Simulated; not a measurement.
# Atomic motion in the optical modes of AlFe₃C

AlFe₃C, cubic, space group Pm3̄m (No. 221), a = 3.692 Å. The arrows show how the atoms move in three of the vibrations at the zone centre; half a period later all arrows turn round. Modes computed with PBEsol by linear response (a plane-wave cutoff of 420 eV and 12 × 12 × 12 k-points), at the computed lattice constants.

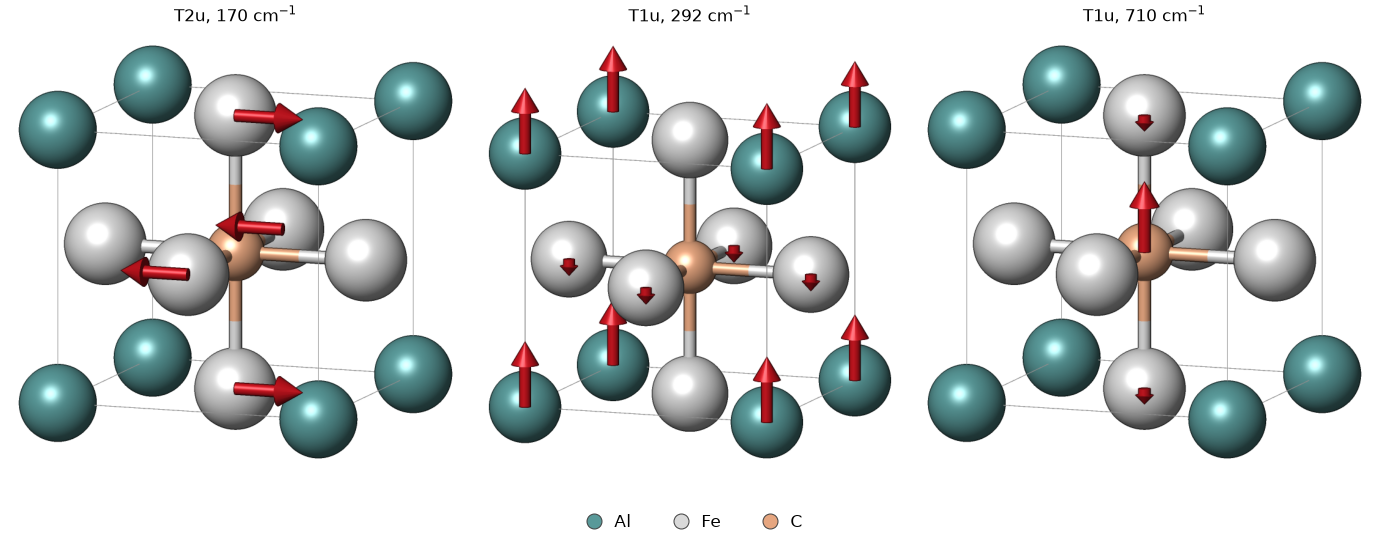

- The T2u mode at 170 cm⁻¹ is threefold, so the motion can also point elsewhere; in it only Fe atoms move.
- The T1u mode at 292 cm⁻¹ is threefold, so the motion can also point elsewhere; in it Al has 78 % of the kinetic energy.
- The T1u mode at 710 cm⁻¹ is threefold, so the motion can also point elsewhere; in it C has 80 % of the kinetic energy.

Whether AlFe₃C takes this structure at room conditions isn't tested here. The run is spin-polarised and ferromagnetic; other magnetic orders weren't compared here.

Measured cost: 86 s on 4 threads of Intel Xeon 6975P-C (Granite Rapids), shared host (DFPT phonons, PBEsol, spin-polarised, AlFe3C, 5 atoms, k-mesh 12×12×12, cutoff 420 eV).
